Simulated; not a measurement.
# AlN: a line through a two-coordinate scan

Aim: follow the energy of AlN (P6_3/mmc, No. 194; 4 atoms in the cell) along one coordinate, volume per atom, with the other held at c/a of the conventional cell = 1.234.

Computed with an electronic-structure code (DFT PBEsol, scalar-relativistic, plane waves, PAW, unless a step's input says otherwise).

71 further runs of the same task are left out: 71 set aside as unsound or not needed.

## Step 1: The structure to begin with

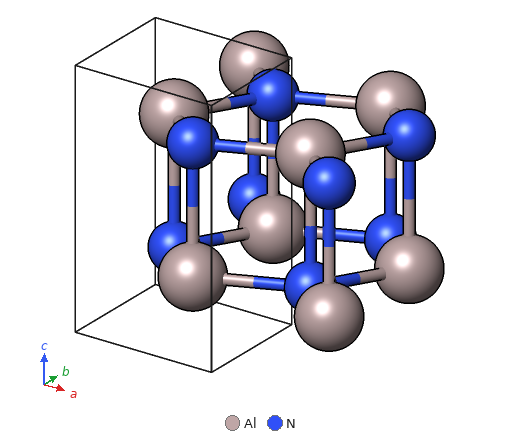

Start, viewed slightly off an axis; aluminium light grey, nitrogen blue. 2×2×1 cells are drawn.

Structure file:

```
Al N
1.0
     3.30158    0.00000    0.00000
    -1.65079    2.85925    0.00000
     0.00000    0.00000    4.14122
Al N
2 2
Direct
  0.33333 0.66667 0.75000
  0.66667 0.33333 0.25000
  0.33333 0.66667 0.25000
  0.66667 0.33333 0.75000
```

It goes back to an entry of the Materials Project, which need not be the stable form.

This cell was relaxed beforehand with the same method: volume 9.77 Å³/atom, gap on the mesh 3.32 eV.

## Step 2: What is varied

The energy is mapped over volume and the cell's shape.

- volume per atom: 11 values from 8.601 to 10.946 Å³
- c/a of the conventional cell: 11 values from 1.158 to 1.359

Nothing else is relaxed (symmetry fixes all fractional coordinates). Energies count from the relaxed crystal. Points are written as (first, second).

## Step 3: The run at (8.601 Å³, 1.234)

input.yaml reads:

```yaml
crystal:
  lattice:
    - [3.180832485, 0.0, 0.0]
    - [-1.5904162425, 2.7546817372, 0.0]
    - [0.0, 0.0, 3.9264196195]
  atoms:
    - { symbol: Al, position: [0.3333333333, 0.6666666667, 0.75] }
    - { symbol: Al, position: [0.6666666667, 0.3333333333, 0.25] }
    - { symbol: "N", position: [0.3333333333, 0.6666666667, 0.25] }
    - { symbol: "N", position: [0.6666666667, 0.3333333333, 0.75] }
basis:
  ecutwfc: 520.0
kpoints:
  mp_grid: { grid: [9, 9, 6] }
hamiltonian:
  xc: pbesol
scf:
  occupations: { method: gaussian, width: 0.05 }
output:
  forces: true
  stress: true
  eigenvalues: true
```

Command:

```bash
$ dft run input.yaml --threads 1 --pin off --max-ram 2048MiB --backend cpu --events-out ev --progress --plain --runs-dir out
```

Output, shortened:

```text
Warning: RAYON_NUM_THREADS=1 ignored (pool sized by the plan → 1); use --threads N
[...]
Pseudopotentials: kind: paw
Pseudopotential: Al, paw, valence charge 3, recommended cutoff 420 eV (normal), Al.paw
Pseudopotential: N, paw, valence charge 5, recommended cutoff 420 eV (normal), N.paw
Functional definition: PBEsol
[...]
Crystal: 4 atoms, lattice volume = 34.404 Å³
Basis set: ecut = 520 eV, 921 PW (Γ), exchange–correlation on 48×48×60 points (8 copies of the dense FFT grid, shifted against one another)
Bands: 12, of which v1, the nominal top of the filled ones, is band 8 counted from 1 (7 counted from 0)
Symmetry: 24 space group operations
Space group: P63/mmc (ITA 194), of the structure as read, at distance tolerance 3.3e-5 Å
k-points: 48 of 486
[...]
SCF iter   1: F=—  HF=-1811.109396 eV  |F-HF|=—  |Δ(HF+E_count)|=         —  Δρ=8.71e-3  dr2=2.52e-2  ethr=1.77e-3  ⟨swp⟩=5.8  Hψ=3848  notcnv=0
[...]
SCF iter   6: F=-1811.101508 eV  HF=-1811.101508 eV  |F-HF|=2.18e-11  |Δ(HF+E_count)|=  8.45e-10  Δρ=4.74e-7  dr2=4.71e-11  ethr=1.64e-11  ⟨swp⟩=1.5  Hψ=1779  notcnv=0
the search or the solves at the SCF's close seem to have found levels that the self-consistency loop had missed (the run counts 1). By its estimate they hold under 1e-12 electrons; where the run keeps them, the occupations were computed again with them
[...]
SCF converged after 6 iterations
Free energy (F): -1811.101508 eV
[...]
E sigma→0 (E₀):  -1811.101508 eV
Fermi energy:    12.837438 eV
[...]
--- Forces (eV/Å), atoms counted from 1 ---
  atom   1  Al     0.00000000     0.00000000     0.00000000
  atom   2  Al    -0.00000000    -0.00000000     0.00000000
  atom   3  N     -0.00000000    -0.00000000     0.00000000
  atom   4  N     -0.00000000     0.00000000     0.00000000
[...]
--- Stress (GPa, compression-positive) ---
       34.487978       0.000000      -0.000000
        0.000000      34.487978      -0.000000
       -0.000000      -0.000000      35.674075
  P = ⅓ Tr σ = 34.8833 GPa (348.833 kbar)
--- Band table (eV; the first three rows and the last of 48) ---
  k-point 0: bands = ["-7.1651", "-2.6040", "3.0225", "6.9915", "6.9915", "8.9252", "8.9252", "10.7143", "14.9649", "16.2566", "19.6083", "19.6083"]
[...]
```

It took 0.91 s on 1 thread of AMD EPYC 9R45 (Zen 5), shared host; peak memory 0.37 GiB.

Energy on the map's scale: 115 meV/atom.

## Step 4: The run at (8.835 Å³, 1.234)

input.yaml, as its differences from that of step 3:

```diff
@@ -2,5 +2,5 @@
   lattice:
-    - [3.180832485, 0.0, 0.0]
-    - [-1.5904162425, 2.7546817372, 0.0]
-    - [0.0, 0.0, 3.9264196195]
+    - [3.2094208288, 0.0, 0.0]
+    - [-1.6047104144, 2.7794399691, 0.0]
+    - [0.0, 0.0, 3.961709071]
   atoms:
@@ -22 +22,5 @@
   eigenvalues: true
+  write_density: true
+  write_potential: true
+  elf: true
+  volumetric_format: npy
```

Command:

```bash
$ dft run input.yaml --threads 1 --pin off --max-ram 2048MiB --backend cpu --events-out ev --progress --plain --runs-dir out
```

Output, shortened:

```text
[...]
SCF converged after 6 iterations
Free energy (F): -1811.279133 eV
[...]
E sigma→0 (E₀):  -1811.279133 eV
Fermi energy:    12.375345 eV
[...]
--- Forces (eV/Å), atoms counted from 1 ---
  atom   1  Al     0.00000000    -0.00000000     0.00000000
  atom   2  Al     0.00000000     0.00000000     0.00000000
  atom   3  N     -0.00000000     0.00000000     0.00000000
  atom   4  N     -0.00000000    -0.00000000     0.00000000
[...]
--- Stress (GPa, compression-positive) ---
       25.529736       0.000000       0.000000
        0.000000      25.529736       0.000000
        0.000000       0.000000      27.242705
  P = ⅓ Tr σ = 26.1007 GPa (261.007 kbar)
--- Band table (eV; the first three rows and the last of 48) ---
  k-point 0: bands = ["-7.3042", "-2.8916", "2.8266", "6.7080", "6.7080", "8.6157", "8.6157", "10.3410", "14.4097", "15.6546", "19.0825", "19.0825"]
[...]
```

Run time: 0.69 s. Hardware: 1 thread of AMD EPYC 9R45 (Zen 5), shared host; peak memory 0.34 GiB.

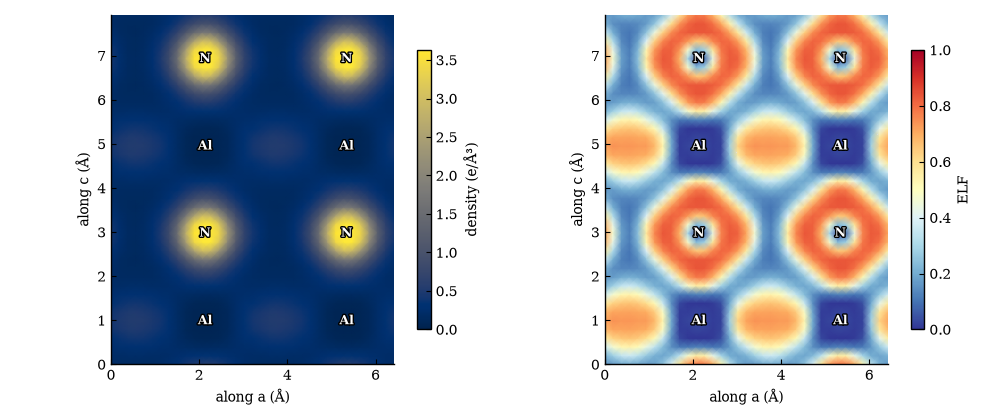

Density (left) and ELF (right) in a lattice plane of the grid's cell (edges 3.21 and 3.96 Å, at 0.333 of the third edge), which holds Al and N. Only atoms in the plane are labelled. Both are smooth fields of the valence electrons: close to the nuclei they are not physical.

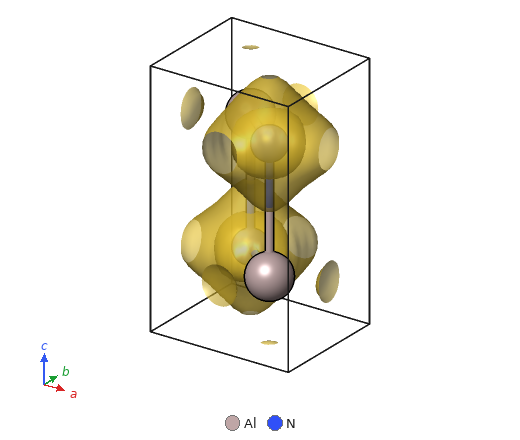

Surface of ELF = 0.78, drawn in one cell.

Outside the cores ELF peaks at 0.87 on the N–Al line, 0.8 Å from N; 0.84 in the shell around N, 0.8 Å from N.

Energy on the map's scale: 71 meV/atom.

## Step 5: The run at (9.070 Å³, 1.234)

input.yaml, as its differences from that of step 4:

```diff
@@ -2,5 +2,5 @@
   lattice:
-    - [3.2094208288, 0.0, 0.0]
-    - [-1.6047104144, 2.7794399691, 0.0]
-    - [0.0, 0.0, 3.961709071]
+    - [3.2376277309, 0.0, 0.0]
+    - [-1.6188138655, 2.8038678629, 0.0]
+    - [0.0, 0.0, 3.996527671]
   atoms:
@@ -22,5 +22 @@
   eigenvalues: true
-  write_density: true
-  write_potential: true
-  elf: true
-  volumetric_format: npy
```

Command:

```bash
$ dft run input.yaml --threads 1 --pin off --max-ram 2048MiB --backend cpu --events-out ev --progress --plain --runs-dir out
```

Output, shortened:

```text
Warning: RAYON_NUM_THREADS=1 ignored (pool sized by the plan → 1); use --threads N
[...]
[... 4 set-up lines as earlier in the session ...]
[...]
Crystal: 4 atoms, lattice volume = 36.280 Å³
Basis set: ecut = 520 eV, 987 PW (Γ), exchange–correlation on 50×50×60 points (8 copies of the dense FFT grid, shifted against one another)
Bands: 12, of which v1, the nominal top of the filled ones, is band 8 counted from 1 (7 counted from 0)
[... 2 set-up lines as earlier in the session ...]
k-points: 48 of 486
[...]
SCF iter   1: F=—  HF=-1811.416831 eV  |F-HF|=—  |Δ(HF+E_count)|=         —  Δρ=8.55e-3  dr2=2.61e-2  ethr=1.77e-3  ⟨swp⟩=5.9  Hψ=3834  notcnv=0
[...]
SCF iter   6: F=-1811.408857 eV  HF=-1811.408857 eV  |F-HF|=1.43e-11  |Δ(HF+E_count)|=  6.13e-10  Δρ=4.67e-7  dr2=2.84e-11  ethr=1.32e-11  ⟨swp⟩=1.4  Hψ=1802  notcnv=0
[...]
SCF converged after 6 iterations
Free energy (F): -1811.408857 eV
[...]
E sigma→0 (E₀):  -1811.408857 eV
Fermi energy:    11.928670 eV
[...]
--- Forces (eV/Å), atoms counted from 1 ---
  atom   1  Al    -0.00000000    -0.00000000     0.00000000
  atom   2  Al    -0.00000000     0.00000000    -0.00000000
  atom   3  N      0.00000000     0.00000000    -0.00000000
  atom   4  N      0.00000000    -0.00000000     0.00000000
[...]
--- Stress (GPa, compression-positive) ---
       17.546832       0.000000       0.000000
       -0.000000      17.546832      -0.000000
        0.000000      -0.000000      19.735962
  P = ⅓ Tr σ = 18.2765 GPa (182.765 kbar)
--- Band table (eV; the first three rows and the last of 48) ---
  k-point 0: bands = ["-7.4363", "-3.1662", "2.6406", "6.4375", "6.4375", "8.3192", "8.3192", "9.9844", "13.8729", "15.0773", "18.5796", "18.5796"]
[...]
```

Run time: 0.74 s. Hardware: 1 thread of AMD EPYC 9R45 (Zen 5), shared host; peak memory 0.37 GiB.

That is 38 meV/atom from the zero.

## Step 6: The run at (9.304 Å³, 1.234)

input.yaml, as its differences from that of step 5:

```diff
@@ -2,5 +2,5 @@
   lattice:
-    - [3.2376277309, 0.0, 0.0]
-    - [-1.6188138655, 2.8038678629, 0.0]
-    - [0.0, 0.0, 3.996527671]
+    - [3.2652345468, 0.0, 0.0]
+    - [-1.6326172734, 2.8277760668, 0.0]
+    - [0.0, 0.0, 4.0306055245]
   atoms:
@@ -22 +22,5 @@
   eigenvalues: true
+  write_density: true
+  write_potential: true
+  elf: true
+  volumetric_format: npy
```

Command:

```bash
$ dft run input.yaml --threads 1 --pin off --max-ram 2048MiB --backend cpu --events-out ev --progress --plain --runs-dir out
```

Output, shortened:

```text
[...]
SCF converged after 6 iterations
Free energy (F): -1811.495025 eV
[...]
E sigma→0 (E₀):  -1811.495025 eV
Fermi energy:    11.502144 eV
[...]
--- Forces (eV/Å), atoms counted from 1 ---
  atom   1  Al     0.00000000    -0.00000000     0.00000000
  atom   2  Al     0.00000000     0.00000000     0.00000000
  atom   3  N      0.00000000     0.00000000     0.00000000
  atom   4  N      0.00000000    -0.00000000     0.00000000
[...]
--- Stress (GPa, compression-positive) ---
       10.487797       0.000000       0.000000
        0.000000      10.487797       0.000000
        0.000000       0.000000      13.103271
  P = ⅓ Tr σ = 11.3596 GPa (113.596 kbar)
--- Band table (eV; the first three rows and the last of 48) ---
  k-point 0: bands = ["-7.5608", "-3.4268", "2.4652", "6.1811", "6.1811", "8.0373", "8.0373", "9.6463", "13.3580", "14.5278", "18.1020", "18.1020"]
[...]
```

Run time: 0.7 s. Hardware: 1 thread of AMD EPYC 9R45 (Zen 5), shared host; peak memory 0.38 GiB.

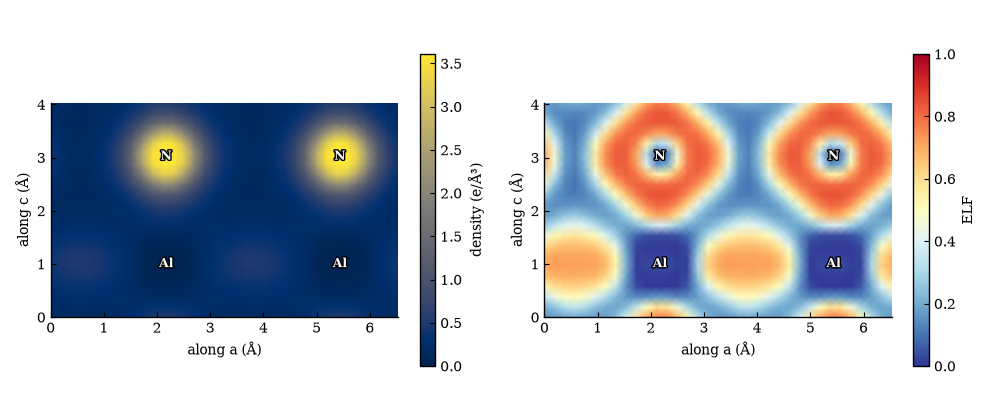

Density (left) and ELF (right) in a lattice plane of the grid's cell (edges 3.27 and 4.03 Å, at 0.333 of the third edge), which holds Al and N. Only atoms in the plane are labelled. Both are smooth fields of the valence electrons: close to the nuclei they are not physical.

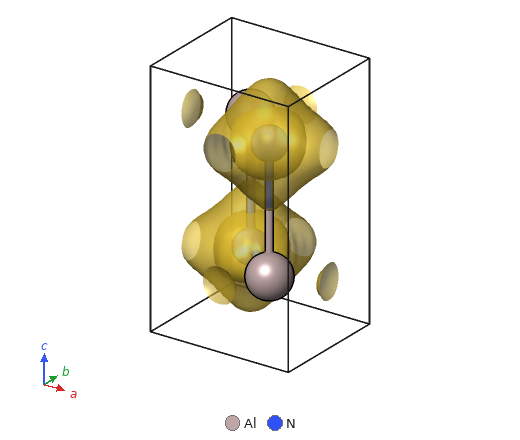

Surface of ELF = 0.79, drawn in one cell.

Maxima of ELF outside the ion cores: 0.87 on the N–Al line, 0.8 Å from N; 0.85 in the shell around N, 0.7 Å from N.

On the map this point reads 17 meV/atom.

## Step 7: Point (9.773 Å³, 1.234)

input.yaml, as its differences from that of step 6:

```diff
@@ -2,5 +2,5 @@
   lattice:
-    - [3.2652345468, 0.0, 0.0]
-    - [-1.6326172734, 2.8277760668, 0.0]
-    - [0.0, 0.0, 4.0306055245]
+    - [3.3192376795, 0.0, 0.0]
+    - [-1.6596188398, 2.8745441516, 0.0]
+    - [0.0, 0.0, 4.0972669915]
   atoms:
@@ -22,5 +22 @@
   eigenvalues: true
-  write_density: true
-  write_potential: true
-  elf: true
-  volumetric_format: npy
```

Command:

```bash
$ dft run input.yaml --threads 1 --pin off --max-ram 2048MiB --backend cpu --events-out ev --progress --plain --runs-dir out
```

Output, shortened:

```text
[...]
SCF converged after 6 iterations
Free energy (F): -1811.557266 eV
[...]
E sigma→0 (E₀):  -1811.557266 eV
Fermi energy:    10.697077 eV
[...]
--- Forces (eV/Å), atoms counted from 1 ---
  atom   1  Al    -0.00000000    -0.00000000     0.00000000
  atom   2  Al     0.00000000     0.00000000     0.00000000
  atom   3  N     -0.00000000     0.00000000     0.00000000
  atom   4  N      0.00000000    -0.00000000     0.00000000
[...]
--- Stress (GPa, compression-positive) ---
       -1.391412       0.000000      -0.000000
        0.000000      -1.391412      -0.000000
       -0.000000      -0.000000       1.951392
  P = ⅓ Tr σ = -0.2771 GPa (-2.771 kbar)
--- Band table (eV; the first three rows and the last of 48) ---
  k-point 0: bands = ["-7.7918", "-3.9142", "2.1399", "5.7026", "5.7026", "7.5083", "7.5083", "9.0141", "12.3801", "13.4955", "17.2073", "17.2073"]
[...]
```

Wall time 0.58 s (1 thread of AMD EPYC 9R45 (Zen 5), shared host); peak memory 0.37 GiB.

On the map this point reads 1.1 meV/atom.

## Step 8: The run at (10.008 Å³, 1.234)

input.yaml, as its differences from that of step 7:

```diff
@@ -2,5 +2,5 @@
   lattice:
-    - [3.3192376795, 0.0, 0.0]
-    - [-1.6596188398, 2.8745441516, 0.0]
-    - [0.0, 0.0, 4.0972669915]
+    - [3.3455966537, 0.0, 0.0]
+    - [-1.6727983269, 2.8973716929, 0.0]
+    - [0.0, 0.0, 4.1298045093]
   atoms:
@@ -22 +22,5 @@
   eigenvalues: true
+  write_density: true
+  write_potential: true
+  elf: true
+  volumetric_format: npy
```

Command:

```bash
$ dft run input.yaml --threads 1 --pin off --max-ram 2048MiB --backend cpu --events-out ev --progress --plain --runs-dir out
```

Output, shortened:

```text
Warning: RAYON_NUM_THREADS=1 ignored (pool sized by the plan → 1); use --threads N
[...]
[... 4 set-up lines as earlier in the session ...]
[...]
Crystal: 4 atoms, lattice volume = 40.032 Å³
Basis set: ecut = 520 eV, 1095 PW (Γ), exchange–correlation on 50×50×64 points (8 copies of the dense FFT grid, shifted against one another)
Bands: 12, of which v1, the nominal top of the filled ones, is band 8 counted from 1 (7 counted from 0)
[... 1 set-up line as earlier in the session ...]
Space group: P63/mmc (ITA 194), of the structure as read, at distance tolerance 3.4e-5 Å
k-points: 48 of 486
[...]
SCF iter   1: F=—  HF=-1811.549302 eV  |F-HF|=—  |Δ(HF+E_count)|=         —  Δρ=8.35e-3  dr2=2.87e-2  ethr=1.77e-3  ⟨swp⟩=5.8  Hψ=3736  notcnv=0
[...]
SCF iter   6: F=-1811.541105 eV  HF=-1811.541105 eV  |F-HF|=3.34e-11  |Δ(HF+E_count)|=  3.81e-10  Δρ=5.81e-7  dr2=4.66e-11  ethr=2.03e-11  ⟨swp⟩=4.2  Hψ=2896  notcnv=0
[...]
SCF converged after 6 iterations
Free energy (F): -1811.541105 eV
[...]
E sigma→0 (E₀):  -1811.541105 eV
Fermi energy:    10.317703 eV
[...]
--- Forces (eV/Å), atoms counted from 1 ---
  atom   1  Al     0.00000000    -0.00000000     0.00000000
  atom   2  Al    -0.00000000     0.00000000    -0.00000000
  atom   3  N      0.00000000     0.00000000    -0.00000000
  atom   4  N      0.00000000    -0.00000000     0.00000000
[...]
--- Stress (GPa, compression-positive) ---
       -6.359640       0.000000       0.000000
        0.000000      -6.359640       0.000000
        0.000000       0.000000      -2.710312
  P = ⅓ Tr σ = -5.1432 GPa (-51.432 kbar)
--- Band table (eV; the first three rows and the last of 48) ---
  k-point 0: bands = ["-7.8991", "-4.1420", "1.9892", "5.4795", "5.4795", "7.2604", "7.2604", "8.7188", "11.9166", "13.0112", "16.7886", "16.7886"]
[...]
```

Run time: 0.97 s. Hardware: 1 thread of AMD EPYC 9R45 (Zen 5), shared host; peak memory 0.38 GiB.

That is 5 meV/atom from the zero.

## Step 9: The run at (10.242 Å³, 1.234)

input.yaml, as its differences from that of step 8:

```diff
@@ -2,5 +2,5 @@
   lattice:
-    - [3.3455966537, 0.0, 0.0]
-    - [-1.6727983269, 2.8973716929, 0.0]
-    - [0.0, 0.0, 4.1298045093]
+    - [3.3714708262, 0.0, 0.0]
+    - [-1.6857354131, 2.9197793836, 0.0]
+    - [0.0, 0.0, 4.1617435879]
   atoms:
@@ -22,5 +22 @@
   eigenvalues: true
-  write_density: true
-  write_potential: true
-  elf: true
-  volumetric_format: npy
```

Command:

```bash
$ dft run input.yaml --threads 1 --pin off --max-ram 2048MiB --backend cpu --events-out ev --progress --plain --runs-dir out
```

Output, shortened:

```text
Warning: RAYON_NUM_THREADS=1 ignored (pool sized by the plan → 1); use --threads N
[...]
[... 4 set-up lines as earlier in the session ...]
[...]
Crystal: 4 atoms, lattice volume = 40.968 Å³
Basis set: ecut = 520 eV, 1107 PW (Γ), exchange–correlation on 54×54×64 points (8 copies of the dense FFT grid, shifted against one another)
Bands: 12, of which v1, the nominal top of the filled ones, is band 8 counted from 1 (7 counted from 0)
[... 2 set-up lines as earlier in the session ...]
k-points: 48 of 486
[...]
SCF iter   1: F=—  HF=-1811.506492 eV  |F-HF|=—  |Δ(HF+E_count)|=         —  Δρ=8.32e-3  dr2=2.94e-2  ethr=1.77e-3  ⟨swp⟩=5.7  Hψ=3704  notcnv=0
[...]
SCF iter   6: F=-1811.498215 eV  HF=-1811.498215 eV  |F-HF|=1.68e-11  |Δ(HF+E_count)|=  4.55e-10  Δρ=6.52e-7  dr2=7.50e-11  ethr=2.21e-11  ⟨swp⟩=1.0  Hψ=1746  notcnv=0
[...]
SCF converged after 6 iterations
Free energy (F): -1811.498215 eV
[...]
E sigma→0 (E₀):  -1811.498215 eV
Fermi energy:    9.953677 eV
[...]
--- Forces (eV/Å), atoms counted from 1 ---
  atom   1  Al    -0.00000000     0.00000000    -0.00000000
  atom   2  Al     0.00000000    -0.00000000     0.00000000
  atom   3  N      0.00000000    -0.00000000     0.00000000
  atom   4  N      0.00000000     0.00000000    -0.00000000
[...]
--- Stress (GPa, compression-positive) ---
      -10.762493       0.000000      -0.000000
        0.000000     -10.762493       0.000000
       -0.000000       0.000000      -6.840657
  P = ⅓ Tr σ = -9.4552 GPa (-94.552 kbar)
--- Band table (eV; the first three rows and the last of 48) ---
  k-point 0: bands = ["-8.0012", "-4.3595", "1.8461", "5.2667", "5.2667", "7.0234", "7.0234", "8.4372", "11.4702", "12.5477", "16.3887", "16.3887"]
[...]
```

Run time: 0.6 s. Hardware: 1 thread of AMD EPYC 9R45 (Zen 5), shared host; peak memory 0.37 GiB.

That is 16 meV/atom from the zero.

## Step 10: Point (10.477 Å³, 1.234)

input.yaml, as its differences from that of step 9:

```diff
@@ -2,5 +2,5 @@
   lattice:
-    - [3.3714708262, 0.0, 0.0]
-    - [-1.6857354131, 2.9197793836, 0.0]
-    - [0.0, 0.0, 4.1617435879]
+    - [3.3970619235, 0.0, 0.0]
+    - [-1.6985309618, 2.9419419239, 0.0]
+    - [0.0, 0.0, 4.1933332383]
   atoms:
```

Command:

```bash
$ dft run input.yaml --threads 1 --pin off --max-ram 2048MiB --backend cpu --events-out ev --progress --plain --runs-dir out
```

Output, shortened:

```text
Warning: RAYON_NUM_THREADS=1 ignored (pool sized by the plan → 1); use --threads N
[...]
[... 4 set-up lines as earlier in the session ...]
[...]
Crystal: 4 atoms, lattice volume = 41.908 Å³
Basis set: ecut = 520 eV, 1119 PW (Γ), exchange–correlation on 54×54×64 points (8 copies of the dense FFT grid, shifted against one another)
Bands: 12, of which v1, the nominal top of the filled ones, is band 8 counted from 1 (7 counted from 0)
[... 1 set-up line as earlier in the session ...]
Space group: P63/mmc (ITA 194), of the structure as read, at distance tolerance 3.5e-5 Å
k-points: 48 of 486
[...]
SCF iter   1: F=—  HF=-1811.439636 eV  |F-HF|=—  |Δ(HF+E_count)|=         —  Δρ=8.29e-3  dr2=3.03e-2  ethr=1.77e-3  ⟨swp⟩=5.6  Hψ=3673  notcnv=0
[...]
SCF iter   6: F=-1811.431231 eV  HF=-1811.431231 eV  |F-HF|=1.52e-11  |Δ(HF+E_count)|=  4.49e-10  Δρ=7.15e-7  dr2=9.65e-11  ethr=2.56e-11  ⟨swp⟩=1.0  Hψ=1745  notcnv=0
[...]
SCF converged after 6 iterations
Free energy (F): -1811.431231 eV
[...]
E sigma→0 (E₀):  -1811.431231 eV
Fermi energy:    9.601596 eV
[...]
--- Forces (eV/Å), atoms counted from 1 ---
  atom   1  Al     0.00000000    -0.00000000     0.00000000
  atom   2  Al     0.00000000     0.00000000     0.00000000
  atom   3  N     -0.00000000     0.00000000     0.00000000
  atom   4  N      0.00000000    -0.00000000     0.00000000
[...]
--- Stress (GPa, compression-positive) ---
      -14.690309       0.000000      -0.000000
       -0.000000     -14.690309      -0.000000
       -0.000000      -0.000000     -10.526043
  P = ⅓ Tr σ = -13.3022 GPa (-133.022 kbar)
--- Band table (eV; the first three rows and the last of 48) ---
  k-point 0: bands = ["-8.0992", "-4.5689", "1.7090", "5.0622", "5.0622", "6.7948", "6.7948", "8.1662", "11.0370", "12.1006", "16.0035", "16.0035"]
[...]
```

It took 0.67 s on 1 thread of AMD EPYC 9R45 (Zen 5), shared host; peak memory 0.38 GiB.

That is 33 meV/atom from the zero.

(Continued in part 2 of 2.)
